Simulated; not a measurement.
## Work function of Nb(100): what the settings cost and change

Aim: the work function of Nb(100) across levels of theory at one geometry.

Program: an electronic-structure code. Level of theory: plane-wave DFT, PBE, built-in PAW, in the first sound run; inputs show where later runs differ. Results are calculated unless marked as measured.

The experiments to compare with:

For Nb (clean (100) face, a compiled value), “Anisotropic work function of elemental crystals” (2019, arxiv:1902.07811) quotes earlier work: work function (clean (100) face, a compiled value) 3.97 eV.

## (1) Starting point

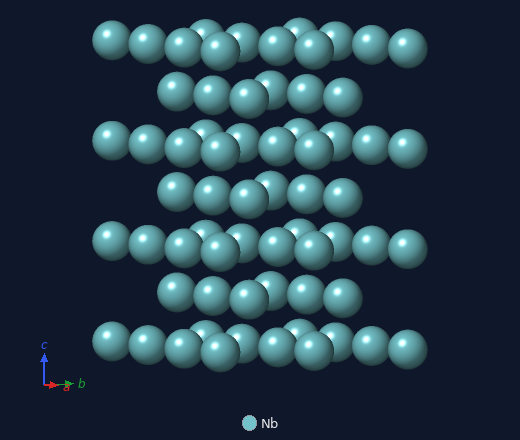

Start, viewed from the side, with the c axis up; niobium teal. 3×2×1 cells are drawn. Some periodic images of atoms are drawn too.

The cell holds 7 atoms: 7 Nb. Cell: a = 3.300 Å, b = 3.300 Å, c = 27.900 Å, α = 90.0°, β = 90.0°, γ = 90.0°. Vacuum lies along c.

## (2) Run, setting PBE, built-in PAW (420 eV)

A work function rests on the faint tail of the density, so the SCF threshold is tight. PBE on the default files comes first; the next runs keep the geometry and change functional or files, each at the cutoff that its files recommend; a relaxation and, for heavy metals, spin-orbit coupling close the ladder.

Input file input.yaml:

```yaml
crystal:
  lattice:
    - [3.3, 0.0, 0.0]
    - [0.0, 3.3, 0.0]
    - [0.0, 0.0, 27.9]
  atoms:
    - { symbol: Nb, position: [0.0, 0.0, 0.3225806452] }
    - { symbol: Nb, position: [0.5, 0.5, 0.3817204301] }
    - { symbol: Nb, position: [0.0, 0.0, 0.4408602151] }
    - { symbol: Nb, position: [0.5, 0.5, 0.5] }
    - { symbol: Nb, position: [0.0, 0.0, 0.5591397849] }
    - { symbol: Nb, position: [0.5, 0.5, 0.6182795699] }
    - { symbol: Nb, position: [0.0, 0.0, 0.6774193548] }
kpoints:
  mp_grid: { grid: [12, 12, 1] }
hamiltonian:
  xc: pbe
scf:
  occupations: { method: fermi_dirac, width: 0.1 }
  convergence: { dr2_threshold: 1.0e-09 }
efield:
  axis: 3
  dipole_correction: true
  ramp_position: 0.97
  ramp_width: 0.06
output:
  write_potential: true
  write_density: true
  volumetric_format: npy
  elf: true
```

On the command line:

```console
$ dft run input.yaml --threads 2 --pin off --max-ram 3072MiB --backend cpu --events-out ev --progress --plain --runs-dir out
```

Numbers of over 12 decimals in the logs are rounded to 6 here.

Log:

```text
Engine: dft, aarch64-unknown-linux-gnu
Pseudopotentials: kind: paw
Pseudopotential: Nb, paw, valence charge 13, recommended cutoff 420 eV (normal), Nb.paw
Functional definition: PBE
  parameter kappa = 0.804
  parameter beta = 0.066725
  exchange = pbe_x(kappa = kappa, mu = beta*pi^2/3)
  correlation = pbe_c(beta = beta)
Crystal: 7 atoms, lattice volume = 303.831 Å³
Basis set: ecut = 420 eV, 6013 PW (Γ)
Bands: 55, of which v1, the nominal top of the filled ones, is band 46 counted from 1 (45 counted from 0)
Symmetry: 8 space group operations
k-points: 28 of 144
Non-local potential: Nb, projectors of the file, l = 0: 3, l = 1: 2, l = 2: 2, l = 3: 1
PAW form: soft (Blöchl's): semilocal exchange-correlation on the pseudo side does not see the compensation charge
PAW one-centre angular grid: Nb, 590 points (default); XC on 64 Gauss nodes
Initial density: superposition of atomic densities (neutral atoms: chi_scale 0, normalization atom), corrected by the library's trained network
Initial wavefunctions: pseudopotential atomic-orbital guess
Functional: x = pbe(κ = 0.804, μ = 0.219515), c = pbe(β = 0.066725)
SCF iter   1: F=—  HF=-31863.016389 eV  |F-HF|=—  |Δ(HF+E_count)|=         —  Δρ=1.46e-2  dr2=1.61e1  ethr=1.77e-3  p=0.000 e·Å  D=9.33e-14 V/Å  ΔV_dip=-0.00 eV  dr2_dipole=9.26e-8  V_vac-E_F(+/−)=4.15/4.15 eV  ⟨swp⟩=8.7  Hψ=7084  notcnv=0
efield: sawtooth ramp at fractional position 0.9700 (set: `efield.ramp_position`, or a place that a band, a saddle search or an elastic batch's reference lends), width 0.0600; the density the first Hamiltonian is built on has a dipole p = 0.000 e·Å; the dipole correction subtracts the counter field D = 9.33e-14 V/Å, which shifts the + side's vacuum level by -0.00 eV against the − side's; the planar-averaged density in the ramp window peaks in size at 1.9e-5 e/Å³
preconditioner: auto → LDOS  [metal: Δε(μ)=0.018 eV  Ē_g=3.156 eV  σ=0.100 eV  W_gap=0.04  n_scr=62 (ndim 8)  ℏωp=12.6 eV  f_vac=0.509  D(μ)=7.29/eV (n_scr^D=46)  β→1.0]
SCF iter   2: F=—  HF=-31862.788900 eV  |F-HF|=—  |Δ(HF+E_count)|=   2.27e-1  Δρ=9.43e-3  dr2=4.29e0  ethr=1.77e-3  p=-0.000 e·Å  D=-2.67e-5 V/Å  ΔV_dip=0.00 eV  dr2_dipole=1.56e-8  V_vac-E_F(+/−)=3.47/3.47 eV  ⟨swp⟩=3.1  Hψ=2326  notcnv=0
SCF iter   3: F=—  HF=-31862.693622 eV  |F-HF|=—  |Δ(HF+E_count)|=   9.53e-2  Δρ=1.62e-3  dr2=1.45e-1  ethr=1.77e-3  p=-0.000 e·Å  D=-9.39e-6 V/Å  ΔV_dip=0.00 eV  dr2_dipole=2.22e-8  V_vac-E_F(+/−)=3.73/3.73 eV  ⟨swp⟩=2.1  Hψ=1888  notcnv=0
SCF iter   4: F=—  HF=-31862.694631 eV  |F-HF|=—  |Δ(HF+E_count)|=   1.01e-3  Δρ=3.81e-4  dr2=1.28e-3  ethr=1.59e-4  p=-0.000 e·Å  D=-5.14e-6 V/Å  ΔV_dip=0.00 eV  dr2_dipole=5.69e-11  V_vac-E_F(+/−)=3.69/3.69 eV  ⟨swp⟩=1.0  Hψ=1612  notcnv=0
SCF iter   5: F=—  HF=-31862.694695 eV  |F-HF|=—  |Δ(HF+E_count)|=   6.42e-5  Δρ=1.29e-4  dr2=3.59e-4  ethr=1.40e-6  p=-0.000 e·Å  D=-2.75e-6 V/Å  ΔV_dip=0.00 eV  dr2_dipole=8.48e-11  V_vac-E_F(+/−)=3.70/3.70 eV  ⟨swp⟩=2.5  Hψ=2161  notcnv=0
SCF iter   6: F=—  HF=-31862.694710 eV  |F-HF|=—  |Δ(HF+E_count)|=   1.51e-5  Δρ=5.21e-5  dr2=5.82e-5  ethr=3.95e-7  p=-0.000 e·Å  D=-1.53e-6 V/Å  ΔV_dip=0.00 eV  dr2_dipole=3.20e-12  V_vac-E_F(+/−)=3.71/3.71 eV  ⟨swp⟩=1.5  Hψ=1582  notcnv=0
SCF iter   7: F=—  HF=-31862.694709 eV  |F-HF|=—  |Δ(HF+E_count)|=   1.49e-6  Δρ=1.84e-5  dr2=3.44e-6  ethr=6.40e-8  p=-0.000 e·Å  D=-4.69e-7 V/Å  ΔV_dip=0.00 eV  dr2_dipole=4.38e-13  V_vac-E_F(+/−)=3.72/3.72 eV  ⟨swp⟩=2.0  Hψ=1837  notcnv=0
SCF iter   8: F=—  HF=-31862.695062 eV  |F-HF|=—  |Δ(HF+E_count)|=   3.54e-4  Δρ=5.51e-6  dr2=3.21e-7  ethr=3.78e-9  p=-0.000 e·Å  D=-1.59e-7 V/Å  ΔV_dip=0.00 eV  dr2_dipole=1.62e-12  V_vac-E_F(+/−)=3.72/3.72 eV  ⟨swp⟩=2.4  Hψ=2208  notcnv=0
SCF iter   9: F=—  HF=-31862.695062 eV  |F-HF|=—  |Δ(HF+E_count)|=   7.26e-8  Δρ=2.15e-6  dr2=5.32e-8  ethr=3.53e-10  p=-0.000 e·Å  D=-2.90e-8 V/Å  ΔV_dip=0.00 eV  dr2_dipole=5.46e-13  V_vac-E_F(+/−)=3.72/3.72 eV  ⟨swp⟩=2.4  Hψ=2424  notcnv=0
SCF iter  10: F=—  HF=-31862.695062 eV  |F-HF|=—  |Δ(HF+E_count)|=   1.68e-8  Δρ=6.83e-7  dr2=3.93e-9  ethr=5.84e-11  p=-0.000 e·Å  D=-9.27e-9 V/Å  ΔV_dip=0.00 eV  dr2_dipole=7.69e-15  V_vac-E_F(+/−)=3.72/3.72 eV  ⟨swp⟩=2.0  Hψ=2502  notcnv=0
SCF iter  11: F=-31862.695062 eV  HF=-31862.695062 eV  |F-HF|=5.60e-10  |Δ(HF+E_count)|=   2.80e-9  Δρ=1.83e-7  dr2=5.53e-10  ethr=1.10e-12  p=-0.000 e·Å  D=-2.42e-9 V/Å  ΔV_dip=0.00 eV  dr2_dipole=4.63e-14  V_vac-E_F(+/−)=3.72/3.72 eV  ⟨swp⟩=9.4  Hψ=4191  notcnv=0
SCF 1 converged in 11 iterations: F = -31862.695062 eV  dr2 = 5.53e-10
  greatest PAW one-centre occupation: 0.998 electrons in one spin orbital (limit 2), on the Nb atom at site 1 (counted from 0), in its partial waves of l = 0
WARN: The output density's exchange-correlation potential varies sharply where the density is thin. Do not read a vacuum level from v_tot or v_xc, or from such a field of the output density. On a cell that repeats whose density bears no net charge and no dipole along the vacuum's axis use v_es (v_loc + v_h of the components); under efield.dipole_correction with no amplitude use v_es + v_field, which holds any externa [...]
SCF converged after 11 iterations
Free energy (F): -31862.695062 eV
Harris-Foulkes:  -31862.695062 eV  (|F-HF|=5.60e-10)
Internal energy: -31862.367972 eV  (E = F + TS)
E sigma→0 (E₀):  -31862.531517 eV
Entropy (-TS):   -0.327091 eV (-46.727 meV/atom)
Fermi energy:    5.409373 eV
Dipole field:    D = 0.000000 V/Å  (p = 0.000000 e·Å, saw-weighted, corrected)
Work function:   Φ+ = 3.7228 eV   Φ− = 3.7228 eV
Levels:          The Fermi level and band energies are counted from a zero that moves with the ramp; work functions are not
--- Per-component energies (eV) ---
  E_band       = -1617.456655
  E_kinetic    = 2753.826367
  E_local      = -115312.525675  (includes V_loc(G=0)·N_el)
  E_nonlocal   = 841.501194
  E_hartree    = 56168.382060
  E_xc         = -1223.342997
  E_vxc        = -1483.252355  (∫ρ·V_xc dr)
  E_paw        = -21514.079691  (= ΣΔE_a)
  E_vpaw       = -753.764570  (= ΣTr[D̂ρ^β])
  E_aug_tail   = 0.000047  (compensation charges beyond the density's cutoff)
  E_efield     = 0.000000  (sawtooth field / dipole correction)
  E_vefield    = 0.000000  (∫n·V_field dr)
  E_ewald      = 46423.870723
  E_smearing   = -0.327091  (= −TS)
  E_closure    = 0.000000  (closes the sum)
  Σ components = -31862.695062   (vs F -31862.695062, Δ=0.00e0)
--- Band table (eV; the first three rows and the last of 28) ---
  k-point 0: bands = [... 42 lower, 5.5834, 5.5834, 5.6256, 5.6256, 5.7834, 5.7834, 5.7922, 6.1417, ... 5 higher]
  k-point 1: bands = [... 42 lower, 5.3992, 5.4020, 5.5942, 5.6134, 5.7300, 5.8350, 5.8859, 6.0928, ... 5 higher]
  k-point 2: bands = [... 42 lower, 5.1726, 5.2877, 5.3209, 5.4337, 5.5397, 6.0524, 6.1291, 6.1853, ... 5 higher]
  k-point 27: bands = [... 42 lower, 4.3216, 5.1844, 5.1844, 6.3607, 6.3607, 7.5880, 7.6072, 7.8626, ... 5 higher]
```

Wall time 60 s (2 threads of Arm Neoverse N1, shared host); peak memory 0.77 GiB.

Numbers from this step:

* energy at zero smearing: -31862.5315 eV
* work function, upper face: 3.723 eV

Running mean over 1.65 Å of the planar mean; the ramp of the sawtooth is left out. Table of electron's electrostatic potential energy less the Fermi level by z:

| z (Å) | electron's electrostatic potential energy less the Fermi level (eV) |
| --- | --- |
| 4 | 3.72 |
| 5 | 3.71 |
| 6 | 3.61 |
| 7 | 2.84 |
| 8 | -2.85 |
| 9 | -10.7 |
| 10 | -11.0 |
| 11 | -11.0 |
| 12 | -11.0 |
| 13 | -11.0 |
| 14 | -11.0 |
| 15 | -11.0 |
| 16 | -11.0 |
| 17 | -11.0 |
| 18 | -11.1 |
| 19 | -10.3 |
| 20 | -1.86 |
| 21 | 3.00 |
| 22 | 3.63 |
| 23 | 3.71 |
| 24 | 3.72 |

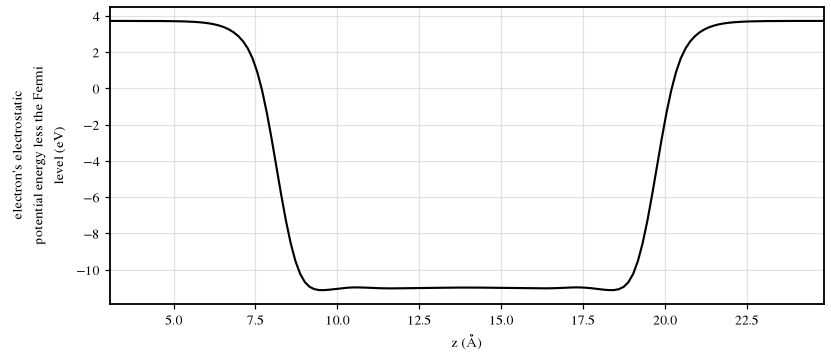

Electron's electrostatic potential energy less the Fermi level against z.

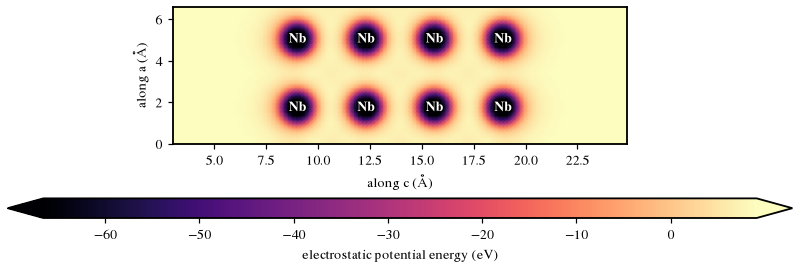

Electrostatic potential energy in the ca plane at fractional y = 0.000, with atoms of Nb within 0.2 Å of it. With pseudopotentials it is smooth inside the atoms' cores, unlike the true potential. The map starts off the cell's origin, so that atoms lie inside it. The far vacuum is left out of the map.

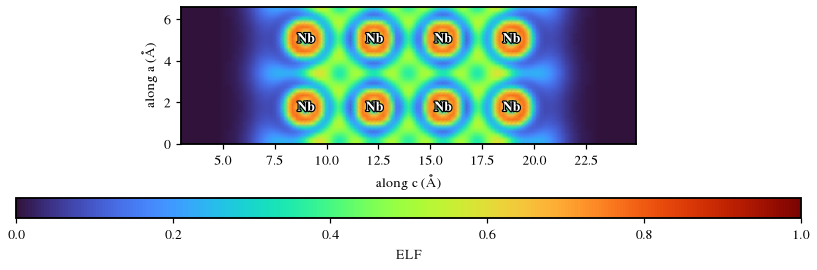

ELF in the ca plane at fractional y = 0.000, with atoms of Nb within 0.2 Å of it. It is the smooth field of the valence electrons, not physical close to the nuclei. The map starts off the cell's origin, so that atoms lie inside it. The far vacuum is left out of the map.

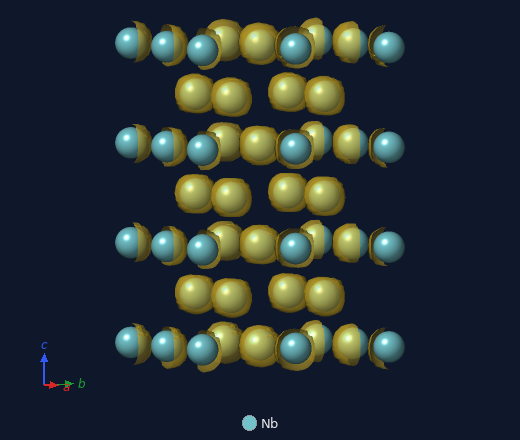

Surface of ELF = 0.7. 2×2×1 cells are drawn.

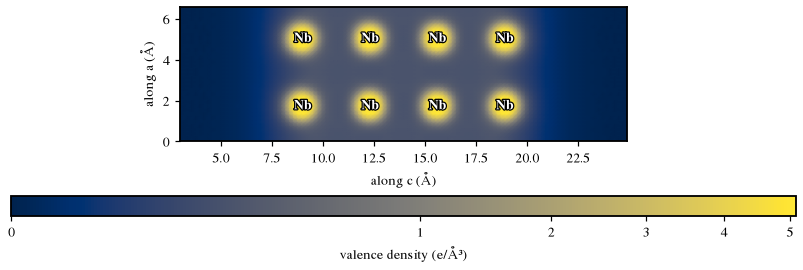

Valence density in the ca plane at fractional y = 0.000, with atoms of Nb within 0.2 Å of it. It is the smooth field of the valence electrons, not physical close to the nuclei. The map starts off the cell's origin, so that atoms lie inside it. The colour scale is stretched toward low values. The far vacuum is left out of the map.

The work function is 3.723 eV.

## (3) Run

This step: plane-wave DFT, LDA, built-in PAW.

input.yaml: that of step 2 with these lines changed.

```diff
@@ -16,3 +16,3 @@
 hamiltonian:
-  xc: pbe
+  xc: lda
 scf:
@@ -29,2 +29 @@
   volumetric_format: npy
-  elf: true
```

Log:

```text
[...]
Crystal: 7 atoms, lattice volume = 303.831 Å³
Basis set: ecut = 420 eV, 6013 PW (Γ)
Bands: 55, of which v1, the nominal top of the filled ones, is band 46 counted from 1 (45 counted from 0)
Symmetry: 8 space group operations
k-points: 28 of 144
[...]
k-point 0: bands = [... 42 lower, 5.3064, 5.3064, 5.3433, 5.3433, 5.5055, 5.5090, 5.5090, 5.8588, ... 5 higher]
  k-point 1: bands = [... 42 lower, 5.1213, 5.1263, 5.3111, 5.3347, 5.4500, 5.5576, 5.6139, 5.8182, ... 5 higher]
  k-point 2: bands = [... 42 lower, 4.8998, 5.0112, 5.0482, 5.1539, 5.2599, 5.7753, 5.8545, 5.9077, ... 5 higher]
  k-point 27: bands = [... 42 lower, 4.0674, 4.9342, 4.9342, 6.1144, 6.1144, 7.3019, 7.3222, 7.6053, ... 5 higher]
[key lines of the parts left out:]
SCF converged after 11 iterations
Free energy (F): -31094.027909 eV
Fermi energy:    5.140863 eV
Dipole field:    D = -0.000000 V/Å  (p = -0.000000 e·Å, saw-weighted, corrected)
Work function:   Φ+ = 3.9835 eV   Φ− = 3.9835 eV
```

The job ended after 60 s (2 threads; peak memory 0.75 GiB; 1.9 min of CPU time).

The work function is 3.983 eV, +0.261 eV from the run “PBE, built-in PAW (420 eV)”, at 0.99 times its CPU time.

## (4) Slab

This step: plane-wave DFT, PBEsol, built-in PAW.

input.yaml: that of step 3 with these lines changed.

```diff
@@ -16,3 +16,3 @@
 hamiltonian:
-  xc: lda
+  xc: pbesol
 scf:
```

Log:

```text
[...]
Crystal: 7 atoms, lattice volume = 303.831 Å³
Basis set: ecut = 420 eV, 6013 PW (Γ)
Bands: 55, of which v1, the nominal top of the filled ones, is band 46 counted from 1 (45 counted from 0)
Symmetry: 8 space group operations
k-points: 28 of 144
[...]
k-point 0: bands = [... 42 lower, 5.4791, 5.4791, 5.5211, 5.5211, 5.6794, 5.6794, 5.6871, 6.0373, ... 5 higher]
  k-point 1: bands = [... 42 lower, 5.2949, 5.2964, 5.4892, 5.5088, 5.6251, 5.7287, 5.7817, 5.9896, ... 5 higher]
  k-point 2: bands = [... 42 lower, 5.0657, 5.1819, 5.2141, 5.3276, 5.4338, 5.9478, 6.0262, 6.0796, ... 5 higher]
  k-point 27: bands = [... 42 lower, 4.2165, 5.0804, 5.0804, 6.2567, 6.2567, 7.4914, 7.5110, 7.7510, ... 5 higher]
[key lines of the parts left out:]
SCF converged after 11 iterations
Free energy (F): -31464.361927 eV
Fermi energy:    5.302077 eV
Dipole field:    D = 0.000000 V/Å  (p = 0.000000 e·Å, saw-weighted, corrected)
Work function:   Φ+ = 3.8065 eV   Φ− = 3.8065 eV
```

Elapsed: 60 s, on 2 threads; peak memory 0.77 GiB.

The work function is 3.807 eV, +0.084 eV from the run “PBE, built-in PAW (420 eV)”, at 1.00 times its CPU time.

## (5) Slab

This step: plane-wave DFT, RPBE, built-in PAW.

input.yaml: that of step 4 with these lines changed.

```diff
@@ -16,3 +16,3 @@
 hamiltonian:
-  xc: pbesol
+  xc: rpbe
 scf:
```

Log:

```text
[...]
Crystal: 7 atoms, lattice volume = 303.831 Å³
Basis set: ecut = 420 eV, 6013 PW (Γ)
Bands: 55, of which v1, the nominal top of the filled ones, is band 46 counted from 1 (45 counted from 0)
Symmetry: 8 space group operations
k-points: 28 of 144
[...]
k-point 0: bands = [... 42 lower, 5.7036, 5.7036, 5.7473, 5.7473, 5.9030, 5.9030, 5.9157, 6.2640, ... 5 higher]
  k-point 1: bands = [... 42 lower, 5.5240, 5.5284, 5.7171, 5.7340, 5.8519, 5.9580, 6.0077, 6.2118, ... 5 higher]
  k-point 2: bands = [... 42 lower, 5.2980, 5.4081, 5.4444, 5.5555, 5.6624, 6.1727, 6.2482, 6.3113, ... 5 higher]
  k-point 27: bands = [... 42 lower, 4.4375, 5.3000, 5.3000, 6.4762, 6.4762, 7.7167, 7.7354, 7.9839, ... 5 higher]
[key lines of the parts left out:]
SCF converged after 11 iterations
Free energy (F): -31911.220058 eV
Fermi energy:    5.529560 eV
Dipole field:    D = -0.000000 V/Å  (p = -0.000000 e·Å, saw-weighted, corrected)
Work function:   Φ+ = 3.5713 eV   Φ− = 3.5713 eV
```

It took 59 s on 2 threads; peak memory 0.77 GiB.

The work function is 3.571 eV, -0.151 eV from the run “PBE, built-in PAW (420 eV)”, at 0.99 times its CPU time.

## (6) Run

This step: plane-wave DFT, r2SCAN, built-in PAW.

input.yaml: that of step 5 with these lines changed.

```diff
@@ -16,3 +16,3 @@
 hamiltonian:
-  xc: rpbe
+  xc: r2scan
 scf:
```

Log:

```text
[...]
Crystal: 7 atoms, lattice volume = 303.831 Å³
Basis set: ecut = 500 eV, 7693 PW (Γ), exchange–correlation on 100×100×864 points (64 copies of the dense FFT grid, shifted against one another)
Bands: 55, of which v1, the nominal top of the filled ones, is band 46 counted from 1 (45 counted from 0)
Symmetry: 8 space group operations
k-points: 28 of 144
[...]
k-point 0: bands = [... 42 lower, 5.6206, 5.6206, 5.6796, 5.6796, 5.8305, 5.8305, 5.8713, 6.2262, ... 5 higher]
  k-point 1: bands = [... 42 lower, 5.4045, 5.4411, 5.6524, 5.6583, 5.7827, 5.8916, 5.9253, 6.1570, ... 5 higher]
  k-point 2: bands = [... 42 lower, 5.1732, 5.3081, 5.3300, 5.4664, 5.5840, 6.1155, 6.1953, 6.2572, ... 5 higher]
  k-point 27: bands = [... 42 lower, 4.2290, 5.1278, 5.1278, 6.3523, 6.3523, 7.7461, 7.7639, 7.9638, ... 5 higher]
[key lines of the parts left out:]
SCF converged after 12 iterations
Free energy (F): -31941.897591 eV
Fermi energy:    5.413183 eV
Dipole field:    D = -0.000000 V/Å  (p = -0.000000 e·Å, saw-weighted, corrected)
Work function:   Φ+ = 3.7119 eV   Φ− = 3.7119 eV
```

Elapsed: 2.5 min, on 2 threads; peak memory 1.3 GiB.

The work function is 3.712 eV, -0.011 eV from the run “PBE, built-in PAW (420 eV)”, at 2.5 times its CPU time.

## (7) Run

This step: plane-wave DFT, PBE, JTH PAW.

input.yaml: that of step 6 with these lines changed.

```diff
@@ -16,3 +16,4 @@
 hamiltonian:
-  xc: r2scan
+  xc: pbe
+  pseudopotentials: { kind: paw, source: jth }
 scf:
```

Log:

```text
[...]
k-point 0: bands = [... 42 lower, 5.4542, 5.4542, 5.4970, 5.4970, 5.6533, 5.6533, 5.6636, 6.0120, ... 5 higher]
  k-point 1: bands = [... 42 lower, 5.2673, 5.2726, 5.4655, 5.4843, 5.6001, 5.7051, 5.7551, 5.9629, ... 5 higher]
  k-point 2: bands = [... 42 lower, 5.0413, 5.1577, 5.1902, 5.3039, 5.4103, 5.9222, 5.9990, 6.0545, ... 5 higher]
  k-point 27: bands = [... 42 lower, 4.1900, 5.0516, 5.0516, 6.2268, 6.2268, 7.4575, 7.4766, 7.7284, ... 5 higher]
[key lines of the parts left out:]
SCF converged after 14 iterations
Free energy (F): -31832.021643 eV
Fermi energy:    5.278315 eV
Dipole field:    D = -0.000000 V/Å  (p = -0.000001 e·Å, saw-weighted, corrected)
Work function:   Φ+ = 3.7254 eV   Φ− = 3.7253 eV
```

The job ended after 6.1 min (2 threads; peak memory 2.6 GiB; 12 min of CPU time).

The work function is 3.725 eV, +0.003 eV from the run “PBE, built-in PAW (420 eV)”, at 6.2 times its CPU time.

(Part 1 of 2 ends here.)

[Logs are printed without paths, hosts, clocks, repeated set-up lines and the standing remarks that a program may print on its own settings, such as how far it seeks lower states.]

[Hosts, paths, dates, database ids (printed as entryN), source tags and the programs' standing remarks are cut or masked in the printed files.]

[Maps of the electrostatic potential energy from the program leave out the sawtooth potential of an applied field or a dipole correction, so their vacuum need not be flat; planar profiles and work functions include it.]
